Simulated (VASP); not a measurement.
# LaB6: phonons from a supercell, part 3 of 4

How does the lattice of LaB6 vibrate? The start is a cell from a database of measured crystal structures.

VASP 6.6.1; LDA; plane waves and PAW (La, B).

So far. Step 2 (Relax the host): The run ended after 5 ionic steps, 0.097 eV below its first step, once forces and stress met EDIFFG = -0.02. Step 3 (Tight relaxation): The run ended after 5 ionic steps, 0.000 eV below its first step, once forces and stress met EDIFFG = -0.002.

## (4) Force constants in the supercell

System of this step: LaB6. The structure is cubic, space group Pm-3m (No. 221). Conventional cell: a = 4.099 Å, b = 4.099 Å, c = 4.099 Å, α = 90.00°, β = 90.00°, γ = 90.00°. Nearest to La lie 24 B at 3.01 Å. Nearest to B lie 6 B at 1.64 to 2.46 Å and 4 La at 3.01 Å. Farther neighbours are not listed.

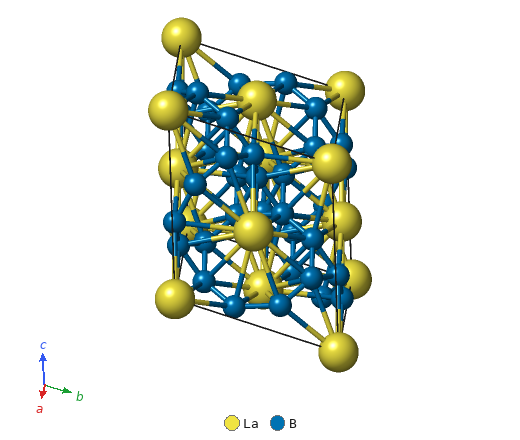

The cell of this step (lanthanum yellow, boron blue). Some periodic images of atoms are drawn too.

Each independent atom is moved by 0.015 Å both ways; the forces give the force constants out to half the supercell.

INCAR reads:

```
SYSTEM = LaB6
PREC = Accurate
ENCUT = 390
EDIFF = 1E-07
NELM = 120
ISMEAR = 1
SIGMA = 0.2
LREAL = .FALSE.
ALGO = Fast
GGA = CA
NBANDS = 80
LASPH = .TRUE.
LWAVE = .FALSE.
LCHARG = .FALSE.
KPAR = 4
IBRION = 6
NSW = 1
NFREE = 2
POTIM = 0.015
ISIF = 0
ADDGRID = .TRUE.
```

POSCAR reads:

```
LaB6
1.0
   -4.0989752351      4.0989752351      4.0989752351
    4.0989752351     -4.0989752351      4.0989752351
    4.0989752351      4.0989752351     -4.0989752351
La B
4 24
Direct
    0.0000000000      0.0000000000      0.0000000000
    0.5000000000      0.5000000000      0.0000000000
    0.5000000000      0.0000000000      0.5000000000
    0.0000000000      0.5000000000      0.5000000000
    0.6500830651      0.6500830651      0.5000000000
    0.1500830651      0.1500830651      0.5000000000
    0.1500830651      0.6500830651      0.0000000000
    0.6500830651      0.1500830651      0.0000000000
    0.3499169349      0.3499169349      0.5000000000
    0.8499169349      0.8499169349      0.5000000000
    0.8499169349      0.3499169349      0.0000000000
    0.3499169349      0.8499169349      0.0000000000
    0.6500830651      0.5000000000      0.6500830651
    0.1500830651      0.0000000000      0.6500830651
    0.1500830651      0.5000000000      0.1500830651
    0.6500830651      0.0000000000      0.1500830651
    0.5000000000      0.6500830651      0.6500830651
    0.0000000000      0.1500830651      0.6500830651
    0.0000000000      0.6500830651      0.1500830651
    0.5000000000      0.1500830651      0.1500830651
    0.3499169349      0.5000000000      0.3499169349
    0.8499169349      0.0000000000      0.3499169349
    0.8499169349      0.5000000000      0.8499169349
    0.3499169349      0.0000000000      0.8499169349
    0.5000000000      0.3499169349      0.3499169349
    0.0000000000      0.8499169349      0.3499169349
    0.0000000000      0.3499169349      0.8499169349
    0.5000000000      0.8499169349      0.8499169349
```

KPOINTS reads:

```
Automatic mesh
0
Gamma
5 5 5
0 0 0
```

Potentials, in the order of the species: La and B (LDA family, release 64).

Run with:

```
mpirun -np 4 vasp_std
```

Output:

```text
[banner, memory and clock lines left out]
running    4 mpi-ranks, on    1 nodes
 distrk:  each k-point on    1 cores,    4 groups
 distr:  one band on    1 cores,    1 groups

 POSCAR found type information on POSCAR LaB
 POSCAR found :  2 types and      28 ions
|                                                                             |
|               ----> ADVICE to this user running VASP <----                  |
|                                                                             |
|     You have a (more or less) 'large supercell' and for larger cells it     |
|     might be more efficient to use real-space projection operators.         |
|     Therefore, try LREAL= Auto in the INCAR file.                           |
|     Mind: For very accurate calculation, you might also keep the            |
|     reciprocal projection scheme (i.e. LREAL=.FALSE.).                      |
|                                                                             |

 LDA part: xc-table for (Slater(with rela. corr.)+CA(PZ))
 , standard interpolation
 POSCAR, INCAR and KPOINTS ok, starting setup
 FFT: planning ... GRIDC
 FFT: planning ... GRID_SOFT
 FFT: planning ... GRID
 WAVECAR not read
 entering main loop
       N       E                     dE             d eps       ncg     rms          rms(c)
DAV:   1     0.112274462501E+04    0.11227E+04   -0.33593E+04  1648   0.152E+03
DAV:   2     0.135530491974E+03   -0.98721E+03   -0.87464E+03  1920   0.361E+02
DAV:   3    -0.197261624394E+03   -0.33279E+03   -0.31625E+03  2368   0.187E+02
DAV:   4    -0.235546883964E+03   -0.38285E+02   -0.37416E+02  2688   0.917E+01
DAV:   5    -0.238206092347E+03   -0.26592E+01   -0.26364E+01  3040   0.249E+01    0.184E+01
RMM:   6    -0.218645239597E+03    0.19561E+02   -0.45649E+01  2182   0.224E+01    0.927E+00
RMM:   7    -0.217778089149E+03    0.86715E+00   -0.36396E+01  2307   0.145E+01    0.450E+00
RMM:   8    -0.217326159577E+03    0.45193E+00   -0.71315E+00  2176   0.121E+01    0.257E+00
RMM:   9    -0.217456220510E+03   -0.13006E+00   -0.15074E+00  2368   0.294E+00    0.170E+00
RMM:  10    -0.217360255396E+03    0.95965E-01   -0.11568E+00  2284   0.392E+00    0.379E-01
RMM:  11    -0.217403318464E+03   -0.43063E-01   -0.49631E-01  2539   0.166E+00    0.373E-01
RMM:  12    -0.217425722504E+03   -0.22404E-01   -0.23541E-01  2709   0.100E+00    0.443E-01
RMM:  13    -0.217436888980E+03   -0.11166E-01   -0.15482E-01  2740   0.777E-01    0.438E-01
RMM:  14    -0.217447861159E+03   -0.10972E-01   -0.11211E-01  2764   0.639E-01    0.477E-01
RMM:  15    -0.217458463336E+03   -0.10602E-01   -0.94543E-02  2696   0.606E-01    0.687E-01
RMM:  16    -0.217461435536E+03   -0.29722E-02   -0.38277E-01  2675   0.218E+00    0.684E-01
RMM:  17    -0.217449685522E+03    0.11750E-01   -0.14035E-01  2486   0.140E+00    0.374E-01
RMM:  18    -0.217461564548E+03   -0.11879E-01   -0.93352E-02  2483   0.638E-01    0.548E-01
RMM:  19    -0.217457722319E+03    0.38422E-02   -0.37687E-02  2411   0.605E-01    0.283E-01
RMM:  20    -0.217459246832E+03   -0.15245E-02   -0.40035E-02  2444   0.541E-01    0.736E-02
RMM:  21    -0.217461274914E+03   -0.20281E-02   -0.20935E-02  2584   0.320E-01    0.894E-02
RMM:  22    -0.217462643159E+03   -0.13682E-02   -0.14848E-02  2664   0.243E-01    0.103E-01
RMM:  23    -0.217465500339E+03   -0.28572E-02   -0.17407E-02  2472   0.330E-01    0.179E-01
RMM:  24    -0.217466102494E+03   -0.60216E-03   -0.87068E-03  2612   0.207E-01    0.181E-01
RMM:  25    -0.217466341601E+03   -0.23911E-03   -0.86232E-03  2528   0.186E-01    0.165E-01
RMM:  26    -0.217466904431E+03   -0.56283E-03   -0.53883E-03  2639   0.149E-01    0.168E-01
RMM:  27    -0.217466874097E+03    0.30334E-04   -0.58739E-03  2506   0.172E-01    0.148E-01
RMM:  28    -0.217467050193E+03   -0.17610E-03   -0.43227E-03  2567   0.150E-01    0.188E-01
RMM:  29    -0.217467140655E+03   -0.90462E-04   -0.38476E-03  2538   0.147E-01    0.258E-01
RMM:  30    -0.217467289710E+03   -0.14905E-03   -0.36081E-03  2571   0.136E-01    0.161E-01
RMM:  31    -0.217467482820E+03   -0.19311E-03   -0.28069E-03  2547   0.124E-01    0.679E-02
WARNING in EDDRMM: call to ZHEGV failed, returncode =   6  3     34
RMM:  32    -0.217467671283E+03   -0.18846E-03   -0.21188E-03  2578   0.983E-02    0.442E-02
RMM:  33    -0.217467852563E+03   -0.18128E-03   -0.19879E-03  2543   0.103E-01    0.273E-02
RMM:  34    -0.217467994121E+03   -0.14156E-03   -0.15067E-03  2544   0.835E-02    0.176E-02
WARNING in EDDRMM: call to ZHEGV failed, returncode =   8  4     54
RMM:  35    -0.217468109706E+03   -0.11559E-03   -0.12965E-03  2533   0.717E-02    0.208E-02
RMM:  36    -0.217468178838E+03   -0.69132E-04   -0.91694E-04  2497   0.682E-02    0.210E-02
 num prob RMM:  37    -0.217468264915E+03   -0.86077E-04   -0.95309E-04  2420   0.590E-02    0.209E-02
RMM:  38    -0.217468315880E+03   -0.50965E-04   -0.60023E-04  2430   0.543E-02    0.193E-02
RMM:  39    -0.217468369991E+03   -0.54110E-04   -0.69242E-04  2521   0.530E-02    0.194E-02
WARNING in EDDRMM: call to ZHEGV failed, returncode =   8  4      7
RMM:  40    -0.217468400524E+03   -0.30534E-04   -0.39506E-04  2479   0.474E-02    0.166E-02
RMM:  41    -0.217468443563E+03   -0.43039E-04   -0.48469E-04  2339   0.425E-02    0.150E-02
WARNING in EDDRMM: call to ZHEGV failed, returncode =   8  4     32
RMM:  42    -0.217468462995E+03   -0.19432E-04   -0.26724E-04  2447   0.408E-02    0.140E-02
RMM:  43    -0.217468493120E+03   -0.30124E-04   -0.34926E-04  2404   0.377E-02    0.938E-03
RMM:  44    -0.217468508041E+03   -0.14921E-04   -0.17594E-04  2402   0.338E-02    0.728E-03
WARNING in EDDRMM: call to ZHEGV failed, returncode =   8  4     33
RMM:  45    -0.217468529944E+03   -0.21903E-04   -0.23954E-04  2239   0.303E-02    0.412E-03
RMM:  46    -0.217468540673E+03   -0.10729E-04   -0.12169E-04  2318   0.286E-02    0.261E-03
 num prob RMM:  47    -0.217468556027E+03   -0.15354E-04   -0.16607E-04  2035   0.256E-02    0.199E-03
 num prob  num prob  num prob RMM:  48    -0.217468563848E+03   -0.78206E-05   -0.86946E-05  1964   0.237E-02    0.112E-03
 num prob  num prob  num prob RMM:  49    -0.217468574700E+03   -0.10852E-04   -0.11778E-04  1918   0.220E-02    0.207E-03
 num prob RMM:  50    -0.217468580422E+03   -0.57221E-05   -0.63840E-05  1930   0.208E-02    0.148E-03
 num prob  num prob RMM:  51    -0.217468588295E+03   -0.78732E-05   -0.85801E-05  1934   0.194E-02    0.186E-03
 num prob  num prob RMM:  52    -0.217468592599E+03   -0.43034E-05   -0.47938E-05  1879   0.183E-02    0.181E-03
 num prob RMM:  53    -0.217468598367E+03   -0.57682E-05   -0.63134E-05  1879   0.172E-02    0.227E-03
WARNING in EDDRMM: call to ZHEGV failed, returncode =   6  3      4
[...]
WARNING in EDDRMM: call to ZHEGV failed, returncode =   6  3      2
 num prob  num prob  num prob  num prob  num prob  num prob  num prob  num prob  num prob  num prob  num prob  num prob  num prob  num prob  num prob  num prob  num prob  num prob  num prob  num prob  num prob  num prob WARNING in EDDRMM: call to ZHEGV failed, returncode =   8  4     46
[...]
num prob  num prob  num prob  num prob  num prob  num prob  num prob  num prob  num prob  num prob  num prob  num prob  num prob WARNING in EDDRMM: call to ZHEGV failed, returncode =   6  3     40
[...]
WARNING in EDDRMM: call to ZHEGV failed, returncode =   6  3      3
[...]
num prob  num prob  num prob  num prob  num prob  num prob  num prob WARNING in EDDRMM: call to ZHEGV failed, returncode =   8  4     42
[...]
num prob  num prob  num prob  num prob  num prob  num prob  num prob  num prob  num prob  num prob  num prob  num prob  num prob  num prob WARNING in EDDRMM: call to ZHEGV failed, returncode =   6  3      3
 num prob  num prob WARNING in EDDRMM: call to ZHEGV failed, returncode =   6  3      4
[...]
num prob  num prob  num prob  num prob  num prob  num prob WARNING in EDDRMM: call to ZHEGV failed, returncode =   6  3     54
WARNING in EDDRMM: call to ZHEGV failed, returncode =   6  3      1
[...]
WARNING in EDDRMM: call to ZHEGV failed, returncode =   6  3      4
 num prob  num prob  num prob  num prob  num prob  num prob  num prob  num prob  num prob  num prob  num prob  num prob  num prob WARNING in EDDRMM: call to ZHEGV failed, returncode =   6  3      4
[...]
num prob  num prob  num prob  num prob  num prob  num prob  num prob  num prob  num prob  num prob  num prob  num prob  num prob  num prob  num prob  num prob  num prob  num prob  num prob  num prob WARNING in EDDRMM: call to ZHEGV failed, returncode =   6  3     58
   4 F= -.21746705E+03 E0= -.21746433E+03  d E =-.815645E-02
[...]
WARNING in EDDRMM: call to ZHEGV failed, returncode =   8  4     24
[...]
WARNING in EDDRMM: call to ZHEGV failed, returncode =   8  4     46
[...]
num prob  num prob  num prob  num prob  num prob  num prob  num prob  num prob  num prob  num prob  num prob  num prob  num prob  num prob WARNING in EDDRMM: call to ZHEGV failed, returncode =   8  4     34
 num prob  num prob WARNING in EDDRMM: call to ZHEGV failed, returncode =   6  3     37
[...]
WARNING in EDDRMM: call to ZHEGV failed, returncode =   8  4     51
 num prob  num prob  num prob  num prob  num prob  num prob WARNING in EDDRMM: call to ZHEGV failed, returncode =   6  3     47
 num prob WARNING in EDDRMM: call to ZHEGV failed, returncode =   6  3     34
[...]
num prob  num prob  num prob WARNING in EDDRMM: call to ZHEGV failed, returncode =   8  4     39
 num prob  num prob  num prob  num prob  num prob  num prob  num prob WARNING in EDDRMM: call to ZHEGV failed, returncode =   6  3     21
 num prob WARNING in EDDRMM: call to ZHEGV failed, returncode =   8  4     31
 num prob WARNING in EDDRMM: call to ZHEGV failed, returncode =   8  4     59
 num prob  num prob  num prob WARNING in EDDRMM: call to ZHEGV failed, returncode =   8  4     55
[...]
num prob  num prob  num prob  num prob  num prob  num prob  num prob  num prob  num prob  num prob  num prob  num prob  num prob  num prob WARNING in EDDRMM: call to ZHEGV failed, returncode =   8  4     34
[...]
num prob  num prob  num prob  num prob  num prob WARNING in EDDRMM: call to ZHEGV failed, returncode =   6  3     58
 num prob  num prob  num prob  num prob  num prob  num prob  num prob  num prob  num prob  num prob WARNING in EDDRMM: call to ZHEGV failed, returncode =   6  3     47
 num prob  num prob  num prob  num prob  num prob  num prob WARNING in EDDRMM: call to ZHEGV failed, returncode =   6  3     50
[...]
num prob  num prob  num prob  num prob  num prob WARNING in EDDRMM: call to ZHEGV failed, returncode =   6  3     37
 num prob  num prob  num prob  num prob  num prob  num prob  num prob  num prob  num prob  num prob  num prob  num prob  num prob  num prob  num prob  num prob  num prob  num prob WARNING in EDDRMM: call to ZHEGV failed, returncode =   8  4     48
[...]
num prob  num prob  num prob  num prob  num prob  num prob  num prob  num prob  num prob  num prob WARNING in EDDRMM: call to ZHEGV failed, returncode =   6  3     58
   5 F= -.21746705E+03 E0= -.21746433E+03  d E =-.815651E-02
[...]
WARNING in EDDRMM: call to ZHEGV failed, returncode =   6  3     33
[...]
num prob  num prob WARNING in EDDRMM: call to ZHEGV failed, returncode =   8  4     44
 num prob  num prob  num prob  num prob WARNING in EDDRMM: call to ZHEGV failed, returncode =   8  4     53
 num prob  num prob WARNING in EDDRMM: call to ZHEGV failed, returncode =   6  3     52
   6 F= -.21746419E+03 E0= -.21746150E+03  d E =-.807729E-02
 Finite differences progress:
  Degree of freedom:   3/  3
  Displacement:        1/  2
  Total:               5/  6
 bond charge predicted
       N       E                     dE             d eps       ncg     rms          rms(c)
DAV:   1    -0.217465815053E+03   -0.16231E-02   -0.77363E-01  3040   0.242E+00    0.291E-01
RMM:   2    -0.217464221379E+03    0.15937E-02   -0.16835E-02  3510   0.938E-01    0.168E-01
RMM:   3    -0.217464461718E+03   -0.24034E-03   -0.20417E-02  3941   0.369E-01    0.617E-02
RMM:   4    -0.217464254948E+03    0.20677E-03   -0.15279E-03  3971   0.117E-01    0.334E-02
RMM:   5    -0.217464290542E+03   -0.35595E-04   -0.12026E-03  3993   0.937E-02    0.222E-02
RMM:   6    -0.217464253207E+03    0.37336E-04   -0.17208E-04  3981   0.361E-02    0.104E-02
RMM:   7    -0.217464258383E+03   -0.51757E-05   -0.17537E-04  4043   0.330E-02    0.707E-03
RMM:   8    -0.217464255526E+03    0.28563E-05   -0.18591E-05  3786   0.116E-02    0.391E-03
RMM:   9    -0.217464255573E+03   -0.46734E-07   -0.17901E-05  3910   0.105E-02    0.973E-04
RMM:  10    -0.217464256031E+03   -0.45844E-06   -0.52375E-06  3616   0.576E-03    0.410E-04
 num prob  num prob  num prob  num prob  num prob  num prob  num prob RMM:  11    -0.217464256443E+03   -0.41188E-06   -0.44496E-06  3150   0.437E-03    0.278E-04
 num prob WARNING in EDDRMM: call to ZHEGV failed, returncode =   6  3     21
 num prob  num prob RMM:  12    -0.217464256656E+03   -0.21288E-06   -0.23560E-06  2989   0.374E-03    0.156E-04
 num prob  num prob  num prob  num prob  num prob  num prob  num prob  num prob  num prob  num prob  num prob  num prob  num prob  num prob RMM:  13    -0.217464256837E+03   -0.18118E-06   -0.20042E-06  2809   0.348E-03    0.115E-04
 num prob  num prob  num prob  num prob  num prob  num prob  num prob  num prob  num prob  num prob  num prob  num prob  num prob  num prob  num prob  num prob  num prob  num prob  num prob  num prob  num prob  num prob  num prob  num prob  num prob  num prob  num prob  num prob  num prob  num prob  num prob  num prob RMM:  14    -0.217464256945E+03   -0.10803E-06   -0.12167E-06  2713   0.317E-03    0.121E-04
 num prob  num prob  num prob  num prob  num prob  num prob  num prob  num prob  num prob  num prob  num prob RMM:  15    -0.217464257056E+03   -0.11078E-06   -0.12389E-06  2725   0.311E-03    0.888E-05
 num prob  num prob  num prob  num prob  num prob  num prob  num prob  num prob  num prob  num prob  num prob  num prob  num prob  num prob  num prob  num prob  num prob  num prob  num prob  num prob  num prob  num prob WARNING in EDDRMM: call to ZHEGV failed, returncode =   6  3     59
 num prob  num prob RMM:  16    -0.217464257121E+03   -0.64466E-07   -0.75812E-07  2588   0.275E-03
   7 F= -.21746426E+03 E0= -.21746152E+03  d E =-.821263E-02
 Finite differences progress:
  Degree of freedom:   3/  3
  Displacement:        2/  2
  Total:               6/  6
```

Elapsed: 39 min, on 4 MPI ranks of AMD EPYC 7R43, shared host; peak memory 3.2 GiB; 2.6 h of CPU time.

[end of part 3 of 4]

[Lines on the potential files, build, host, timing and source positions are cut from VASP's logs without a mark.]

[Logs are printed without paths, hosts, clocks, repeated set-up lines and the standing remarks that a program may print on its own settings, such as how far it seeks lower states.]

[Hosts, paths, dates, database ids (printed as entryN), source tags and the programs' standing remarks are cut or masked in the printed files.]

[Runs that stopped without an error message from VASP are left out.]
